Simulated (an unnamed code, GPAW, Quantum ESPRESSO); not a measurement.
# Angle-resolved view of monolayer T-CdI2, part 5 of 7

Aim: the bands that angle-resolved photoemission would see on monolayer T-CdI2, and the vacuum level.

unnamed code, Quantum ESPRESSO 7.5 and GPAW 26.7.0; DFT, PBEsol, plane-wave PAW, default files, scalar-relativistic (the session's first sound run).

So far, gap on the k-mesh (eV): step 2 (the crystal that the slab is cut from, PBEsol) 2.27; step 3 (relaxation, PBEsol) 2.54; step 4 (bands by layer, PBEsol) 2.54; step 5 (with spin–orbit coupling, PBEsol spin-orbit) 2.23; step 6 (the same cell in Quantum ESPRESSO) 2.52.

**8. Projected DOS and spectra**

Level of this step: DFT, PBEsol, plane waves, ultrasoft GBRV pseudopotentials, scalar-relativistic (Quantum ESPRESSO).

projwfc.x splits the states by atom and shell, which the spectra need, since each shell has its own cross section.

projwfc.in

```
&projwfc
  prefix = 'pes'
  outdir = './tmp'
  filpdos = 'pes'
  ngauss = 0
  degauss = 0.00882
  DeltaE = 0.05
  Emin = -31.77
  Emax = 10.23
/
```

Run with:

```console
$ OMP_NUM_THREADS=1 mpirun -n 4 projwfc.x -in projwfc.in > projwfc.out
```

What it wrote:

```text
[banner, memory and clock lines left out]
Program PROJWFC v.7.5 starts

          URL

     ./tmp/pes.save/

     IMPORTANT: XC functional enforced from input :
     Exchange-correlation= PBESOL
                           (   1   4  10   8   0   0   0)
     Any further DFT definition will be discarded
     Please, verify this is what you really want

     Check: negative core charge=   -0.000002

     negative rho (up, down):  2.120E-02 0.000E+00

     Gaussian broadening (read from input): ngauss,degauss=   0    0.008820

     Calling projwave ....
     one sub-group per band group will be used

     linear algebra parallelized on   4 procs

  Problem Sizes
  natomwfc =           17
  nx       =            9
  nbnd     =           21
  nkstot   =            7
  npwx     =         2192
  nkb      =           54

     Atomic states used for projection
     (read from pseudopotential files):

     state #   1: atom   1 (I  ), wfc  1 (l=0 m= 1)
     state #   2: atom   1 (I  ), wfc  2 (l=1 m= 1)
     state #   3: atom   1 (I  ), wfc  2 (l=1 m= 2)
     state #   4: atom   1 (I  ), wfc  2 (l=1 m= 3)
     state #   5: atom   2 (Cd ), wfc  1 (l=2 m= 1)
     state #   6: atom   2 (Cd ), wfc  1 (l=2 m= 2)
     state #   7: atom   2 (Cd ), wfc  1 (l=2 m= 3)
     state #   8: atom   2 (Cd ), wfc  1 (l=2 m= 4)
     state #   9: atom   2 (Cd ), wfc  1 (l=2 m= 5)
     state #  10: atom   2 (Cd ), wfc  2 (l=0 m= 1)
     state #  11: atom   2 (Cd ), wfc  3 (l=1 m= 1)
     state #  12: atom   2 (Cd ), wfc  3 (l=1 m= 2)
     state #  13: atom   2 (Cd ), wfc  3 (l=1 m= 3)
     state #  14: atom   3 (I  ), wfc  1 (l=0 m= 1)
     state #  15: atom   3 (I  ), wfc  2 (l=1 m= 1)
     state #  16: atom   3 (I  ), wfc  2 (l=1 m= 2)
     state #  17: atom   3 (I  ), wfc  2 (l=1 m= 3)

 k =   0.0000000000  0.0000000000  0.0000000000
==== e(   1) =   -14.61669 eV ====
     psi = 0.418*[#   1]+0.418*[#  14]+0.156*[#  10]+0.004*[#   2]+0.004*[#  15]

    |psi|^2 = 1.000
==== e(   2) =   -14.05620 eV ====
     psi = 0.409*[#   1]+0.409*[#  14]+0.181*[#  11]
    |psi|^2 = 1.000
==== e(   3) =   -10.09032 eV ====
     psi = 0.304*[#   8]+0.304*[#   9]+0.178*[#   6]+0.178*[#   7]+0.008*[#   3]
          +0.008*[#   4]+0.008*[#  16]+0.008*[#  17]
    |psi|^2 = 0.998
==== e(   4) =   -10.09032 eV ====
     psi = 0.304*[#   8]+0.304*[#   9]+0.178*[#   6]+0.178*[#   7]+0.008*[#   3]
          +0.008*[#   4]+0.008*[#  16]+0.008*[#  17]
    |psi|^2 = 0.998
==== e(   5) =    -9.95600 eV ====
     psi = 0.975*[#   5]+0.010*[#   2]+0.010*[#  15]+0.001*[#   1]+0.001*[#  14]

    |psi|^2 = 0.998
==== e(   6) =    -9.87664 eV ====
     psi = 0.314*[#   6]+0.314*[#   7]+0.185*[#   8]+0.185*[#   9]
    |psi|^2 = 0.998
==== e(   7) =    -9.87664 eV ====
     psi = 0.314*[#   6]+0.314*[#   7]+0.185*[#   8]+0.185*[#   9]
    |psi|^2 = 0.998
==== e(   8) =    -5.86131 eV ====
     psi = 0.331*[#   2]+0.331*[#  15]+0.234*[#  10]+0.040*[#   1]+0.040*[#  14]
          +0.021*[#   5]
    |psi|^2 = 0.998
==== e(   9) =    -3.36391 eV ====
     psi = 0.498*[#   2]+0.498*[#  15]+0.002*[#  11]
    |psi|^2 = 0.997
==== e(  10) =    -2.98458 eV ====
     psi = 0.233*[#   3]+0.233*[#   4]+0.233*[#  16]+0.233*[#  17]+0.034*[#  12]
          +0.034*[#  13]
    |psi|^2 = 0.998
==== e(  11) =    -2.98458 eV ====
     psi = 0.233*[#   3]+0.233*[#   4]+0.233*[#  16]+0.233*[#  17]+0.034*[#  12]
          +0.034*[#  13]
    |psi|^2 = 0.998
==== e(  12) =    -2.67435 eV ====
     psi = 0.241*[#   3]+0.241*[#   4]+0.241*[#  16]+0.241*[#  17]+0.011*[#   8]
          +0.011*[#   9]+0.006*[#   6]+0.006*[#   7]
    |psi|^2 = 0.997
==== e(  13) =    -2.67435 eV ====
     psi = 0.241*[#   3]+0.241*[#   4]+0.241*[#  16]+0.241*[#  17]+0.011*[#   8]
          +0.011*[#   9]+0.006*[#   6]+0.006*[#   7]
    |psi|^2 = 0.997
==== e(  14) =     0.19700 eV ====
     psi = 0.572*[#  10]+0.143*[#   2]+0.143*[#  15]+0.038*[#   1]+0.038*[#  14]
          +0.002*[#   5]
    |psi|^2 = 0.936
==== e(  15) =     1.70200 eV ====
     psi = 0.745*[#  11]+0.083*[#   1]+0.083*[#  14]
    |psi|^2 = 0.911
==== e(  16) =     3.07913 eV ====
     psi = 0.007*[#  10]+0.001*[#   2]+0.001*[#  15]
    |psi|^2 = 0.011
[...]
psi = 0.002*[#  11]
[...]
psi = 0.410*[#  12]+0.410*[#  13]+0.015*[#   3]+0.015*[#   4]+0.015*[#  16]
          +0.015*[#  17]
[...]
psi = 0.410*[#  12]+0.410*[#  13]+0.015*[#   3]+0.015*[#   4]+0.015*[#  16]
          +0.015*[#  17]
[...]
psi = 0.008*[#  10]
[...]
psi = 0.011*[#  11]+0.001*[#   1]+0.001*[#  14]
[...]
k =   0.0000000000  0.1924500897  0.0000000000
[...]
psi = 0.408*[#   1]+0.408*[#  14]+0.110*[#  10]+0.032*[#  12]+0.032*[#  13]
          +0.002*[#   2]+0.002*[#  15]+0.001*[#   3]+0.001*[#   4]+0.001*[#  16]
          +0.001*[#  17]
[...]
psi = 0.419*[#   1]+0.419*[#  14]+0.145*[#  11]+0.005*[#   6]+0.005*[#   7]
          +0.003*[#   8]+0.003*[#   9]
[...]
psi = 0.248*[#   8]+0.248*[#   9]+0.235*[#   6]+0.235*[#   7]+0.008*[#   3]
          +0.008*[#   4]+0.008*[#  16]+0.008*[#  17]
[...]
psi = 0.360*[#   8]+0.360*[#   9]+0.110*[#   6]+0.110*[#   7]+0.012*[#   5]
          +0.007*[#   3]+0.007*[#   4]+0.007*[#  16]+0.007*[#  17]+0.004*[#  11]
          +0.004*[#   1]+0.004*[#  14]+0.003*[#   2]+0.003*[#  15]
[...]
+0.001*[#   1]+0.001*[#  14]
[...]
psi = 0.256*[#   6]+0.256*[#   7]+0.242*[#   8]+0.242*[#   9]
[...]
+0.020*[#   3]+0.020*[#   4]+0.020*[#  16]+0.020*[#  17]+0.012*[#   5]
          +0.005*[#  12]+0.005*[#  13]
[...]
+0.075*[#  15]+0.039*[#  12]+0.039*[#  13]+0.027*[#  10]+0.021*[#  11]
          +0.005*[#   8]+0.005*[#   9]+0.003*[#   5]+0.002*[#   1]+0.002*[#  14]

[...]
+0.051*[#  13]+0.003*[#   8]+0.003*[#   9]
[...]
+0.049*[#   2]+0.049*[#  15]+0.008*[#   1]+0.008*[#  14]+0.005*[#  10]
          +0.005*[#   6]+0.005*[#   7]+0.004*[#   8]+0.004*[#   9]+0.001*[#   5]

[...]
+0.016*[#  17]+0.003*[#  10]+0.002*[#   8]+0.002*[#   9]+0.002*[#   6]
          +0.002*[#   7]
[...]
+0.008*[#   7]+0.005*[#   8]+0.005*[#   9]
[...]
+0.042*[#  16]+0.042*[#  17]+0.020*[#   1]+0.020*[#  14]+0.002*[#  11]
          +0.001*[#  12]+0.001*[#  13]
[...]
+0.012*[#   2]+0.012*[#  15]+0.006*[#   3]+0.006*[#   4]+0.006*[#  16]
          +0.006*[#  17]
[...]
+0.007*[#   4]+0.007*[#  16]+0.007*[#  17]
[...]
+0.005*[#   2]+0.005*[#  15]+0.002*[#   1]+0.002*[#  14]+0.002*[#   3]
          +0.002*[#   4]+0.002*[#  16]+0.002*[#  17]+0.001*[#  11]
[...]
+0.002*[#   3]+0.002*[#   4]+0.002*[#  16]+0.002*[#  17]+0.002*[#   2]
          +0.002*[#  15]+0.001*[#   1]+0.001*[#  14]
[...]
psi = 0.366*[#   8]+0.366*[#   9]+0.132*[#   6]+0.132*[#   7]
[...]
+0.005*[#  14]+0.004*[#   5]+0.003*[#   6]+0.003*[#   7]
[...]
+0.077*[#  13]+0.002*[#   8]+0.002*[#   9]
[...]
+0.003*[#  11]+0.001*[#   5]
[...]
+0.012*[#   7]+0.003*[#   8]+0.003*[#   9]
[...]
+0.005*[#   1]+0.005*[#  14]
[...]
+0.001*[#  16]+0.001*[#  17]
[...]
+0.037*[#  17]
[...]
+0.004*[#   1]+0.004*[#  14]
[...]
+0.006*[#  14]
[...]
k =   0.0000000000 -0.5773502691  0.0000000000
[...]
+0.012*[#   8]+0.012*[#   9]
[...]
+0.008*[#   4]+0.008*[#  16]+0.008*[#  17]
[...]
+0.003*[#  17]+0.002*[#  10]
[...]
+0.002*[#  14]+0.002*[#  10]+0.001*[#   2]+0.001*[#  15]
[...]
psi = 0.413*[#   8]+0.413*[#   9]+0.087*[#   6]+0.087*[#   7]
[...]
+0.001*[#   3]+0.001*[#   4]+0.001*[#  16]+0.001*[#  17]
[...]
+0.007*[#  14]+0.005*[#   8]+0.005*[#   9]+0.001*[#   5]
[...]
+0.009*[#  14]
[...]
+0.010*[#  14]
[...]
+0.003*[#   5]+0.001*[#  10]
[...]
+0.014*[#   7]+0.002*[#   8]+0.002*[#   9]
[...]
psi = 0.003*[#   2]+0.003*[#  10]+0.003*[#  15]
[...]
+0.004*[#  16]+0.004*[#  17]+0.002*[#   2]+0.002*[#  15]
[...]
psi = 0.003*[#  10]
[...]
psi = 0.016*[#  10]
[...]
k =   0.1666666667  0.2886751346  0.0000000000
[...]
+0.006*[#   8]+0.006*[#   9]+0.004*[#  12]+0.004*[#  13]
[...]
+0.008*[#   3]+0.008*[#   4]+0.008*[#  16]+0.008*[#  17]
[...]
+0.003*[#  17]+0.002*[#   6]+0.002*[#   7]
[...]
+0.004*[#   2]+0.004*[#  15]
[...]
+0.001*[#   3]+0.001*[#   4]+0.001*[#  16]+0.001*[#  17]
[...]
+0.006*[#  13]+0.002*[#   5]+0.001*[#   6]+0.001*[#   7]
[...]
+0.003*[#   1]+0.003*[#  14]
[...]
+0.014*[#   1]+0.014*[#  14]+0.001*[#  12]+0.001*[#  13]
[...]
+0.015*[#  16]+0.015*[#  17]+0.002*[#   1]+0.002*[#  14]
[...]
+0.006*[#  16]+0.006*[#  17]+0.001*[#   2]+0.001*[#  15]
[...]
k =   0.1666666667  0.4811252243  0.0000000000
[...]
+0.006*[#   6]+0.006*[#   7]+0.004*[#   8]+0.004*[#   9]
[...]
+0.014*[#   6]+0.014*[#   7]+0.008*[#   8]+0.008*[#   9]
[...]
+0.003*[#  14]+0.002*[#  12]+0.002*[#  13]
[...]
+0.002*[#  17]+0.001*[#  12]+0.001*[#  13]
[...]
+0.001*[#  14]+0.001*[#  16]+0.001*[#  17]
[...]
+0.002*[#   1]+0.002*[#  14]
[...]
+0.002*[#   4]+0.002*[#  16]+0.002*[#  17]+0.002*[#  11]
[...]
+0.001*[#   6]+0.001*[#   7]
[...]
+0.007*[#  14]+0.002*[#   6]+0.002*[#   7]
[...]
+0.003*[#   8]+0.003*[#   9]
[...]
+0.017*[#   2]+0.017*[#  15]+0.003*[#  12]+0.003*[#  13]+0.002*[#   1]
[...]
+0.037*[#   1]+0.037*[#  14]+0.016*[#   3]+0.016*[#   4]+0.016*[#  16]
          +0.016*[#  17]+0.003*[#  10]
[...]
+0.029*[#  16]+0.029*[#  17]+0.015*[#   2]+0.015*[#  15]+0.011*[#   1]
[...]
+0.018*[#  16]+0.018*[#  17]+0.005*[#   1]+0.005*[#  14]+0.003*[#   2]
          +0.003*[#  15]
[...]
+0.017*[#  16]+0.017*[#  17]+0.011*[#   2]+0.011*[#  15]+0.004*[#   1]
          +0.004*[#  14]
[...]
+0.002*[#   4]+0.002*[#  16]+0.002*[#  17]
[...]
+0.005*[#  16]+0.005*[#  17]+0.004*[#   2]+0.004*[#  15]+0.002*[#   1]
          +0.002*[#  14]
[...]
+0.003*[#   4]+0.003*[#  16]+0.003*[#  17]
[...]
k =   0.3333333333  0.5773502692  0.0000000000
[...]
+0.007*[#   8]+0.007*[#   9]
[...]
+0.007*[#   8]+0.007*[#   9]
[...]
+0.010*[#   4]+0.006*[#  14]+0.004*[#  12]+0.004*[#  13]
[...]
+0.010*[#  17]+0.006*[#   1]+0.004*[#  12]+0.004*[#  13]
[...]
psi = 0.995*[#   5]
[...]
+0.013*[#  15]+0.002*[#   3]+0.002*[#   4]
[...]
+0.013*[#   2]+0.002*[#  16]+0.002*[#  17]
[...]
+0.003*[#   5]
[...]
+0.024*[#  14]+0.006*[#   6]+0.006*[#   7]+0.002*[#   8]+0.002*[#   9]

[...]
+0.024*[#   1]+0.006*[#   6]+0.006*[#   7]+0.002*[#   8]+0.002*[#   9]

[...]
+0.004*[#   8]+0.004*[#   9]+0.001*[#  12]+0.001*[#  13]
[...]
+0.004*[#   8]+0.004*[#   9]+0.001*[#  12]+0.001*[#  13]
[...]
==== e(  14) =     0.58710 eV ====
     psi = 0.551*[#  10]+0.099*[#   3]+0.099*[#   4]+0.099*[#  16]+0.099*[#  17]

    |psi|^2 = 0.948
==== e(  15) =     3.64400 eV ====
     psi = 0.241*[#  12]+0.241*[#  13]+0.089*[#  15]+0.049*[#   3]+0.049*[#   4]
          +0.049*[#  14]
    |psi|^2 = 0.718
==== e(  16) =     3.64404 eV ====
     psi = 0.241*[#  12]+0.241*[#  13]+0.089*[#   2]+0.049*[#  16]+0.049*[#  17]
          +0.049*[#   1]
    |psi|^2 = 0.718
==== e(  17) =     5.01951 eV ====
     psi = 0.624*[#  11]+0.054*[#   3]+0.054*[#   4]+0.054*[#  16]+0.054*[#  17]

    |psi|^2 = 0.839
==== e(  18) =     5.14483 eV ====
     psi = 0.025*[#  10]+0.002*[#   3]+0.002*[#   4]+0.002*[#  16]+0.002*[#  17]

    |psi|^2 = 0.034
==== e(  19) =     5.58622 eV ====
     psi = 0.071*[#  11]+0.003*[#   3]+0.003*[#   4]+0.003*[#  16]+0.003*[#  17]

    |psi|^2 = 0.083
==== e(  20) =     5.67950 eV ====
     psi = 0.017*[#  12]+0.017*[#  13]+0.004*[#   3]+0.004*[#   4]+0.002*[#  14]
          +0.002*[#  15]
    |psi|^2 = 0.048
==== e(  21) =     5.67974 eV ====
     psi = 0.017*[#  12]+0.017*[#  13]+0.004*[#  16]+0.004*[#  17]+0.002*[#   1]
          +0.002*[#   2]
    |psi|^2 = 0.048

Lowdin Charges:

     Atom #   1: total charge =   6.9061, s =  1.8250,
     Atom #   1: total charge =   6.9061, p =  5.0811, pz=  1.7660, px=  1.6576, py=  1.6576,
     Atom #   1: total charge =   6.9061, d =  0.0000, dz2=  0.0000, dxz=  0.0000, dyz=  0.0000, dx2-y2=  0.0000, dxy=  0.0000,
     Atom #   2: total charge =  12.1329, s =  0.7881,
     Atom #   2: total charge =  12.1329, p =  1.3637, pz=  0.4587, px=  0.4525, py=  0.4525,
     Atom #   2: total charge =  12.1329, d =  9.9812, dz2=  1.9965, dxz=  1.9964, dyz=  1.9964, dx2-y2=  1.9959, dxy=  1.9959,
     Atom #   3: total charge =   6.9061, s =  1.8250,
     Atom #   3: total charge =   6.9061, p =  5.0811, pz=  1.7660, px=  1.6576, py=  1.6576,
     Atom #   3: total charge =   6.9061, d =  0.0000, dz2=  0.0000, dxz=  0.0000, dyz=  0.0000, dx2-y2=  0.0000, dxy=  0.0000,
     Spilling Parameter:   0.0021
```

This step gave:

```yaml
gap_from_the_dos_mesh: 2.524 eV
share_of_occupied_states_in_no_projected_shell: 0.0025 of the occupied states in the window
```

This run's widths, added to any smearing of the DOS itself: Gaussian 0.45 eV, Lorentzian 0.05 eV plus 0.08 an eV of depth. Intensity against binding energy, zero at the valence-band maximum; values in % of the maximum within 13 eV:

```
binding energy (eV)  21.2 eV  100 eV  1486.7 eV  2984.3 eV  8047.8 eV
                 -1     1.05   0.344      0.490      0.775       1.32
                  0     50.8    6.34       14.1       26.8       50.7
                  1     42.3    5.15       11.7       22.5       43.3
                  2     33.5    4.52       9.69       18.5       35.6
                  3     16.6    3.70       6.02       11.3       23.2
                  4     10.9    3.69       5.05       8.89       17.9
                  5     1.73    2.93       3.04       3.45       3.68
                  6     3.02    9.02       9.05       9.29       7.19
                  7     24.6    81.9       81.9       82.0       55.7
                  8     7.48    24.6       24.6       24.9       18.2
                  9     1.42    5.11       4.99       5.73       7.05
                 10    0.602    3.82       3.46       5.51       12.7
                 11        -    12.0       10.0       20.9       62.0
                 12        -    8.94       7.43       15.8       47.3
```

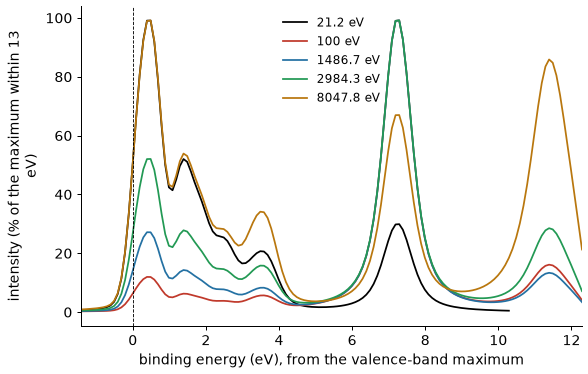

Intensity, plotted against binding energy.

Spectra as before, but with a recipe of its own (widths, and in some runs the light), which changes peak heights and what is resolved: Gaussian 0.45 eV, Lorentzian 0.05 eV plus 0.08 times the binding energy, linear light, analyser at 30°, emission 45° from the normal, Fermi edge at 20 K; some photon energies differ too.

(Part 5 of 7 ends here.)

[Logs are printed without paths, hosts, clocks, repeated set-up lines and the standing remarks that a program may print on its own settings, such as how far it seeks lower states.]

[Hosts, paths, dates, database ids (printed as entryN), source tags and the programs' standing remarks are cut or masked in the printed files.]

[Maps of the electrostatic potential energy from the unnamed code leave out the sawtooth potential of an applied field or a dipole correction, so their vacuum need not be flat; work functions include it.]
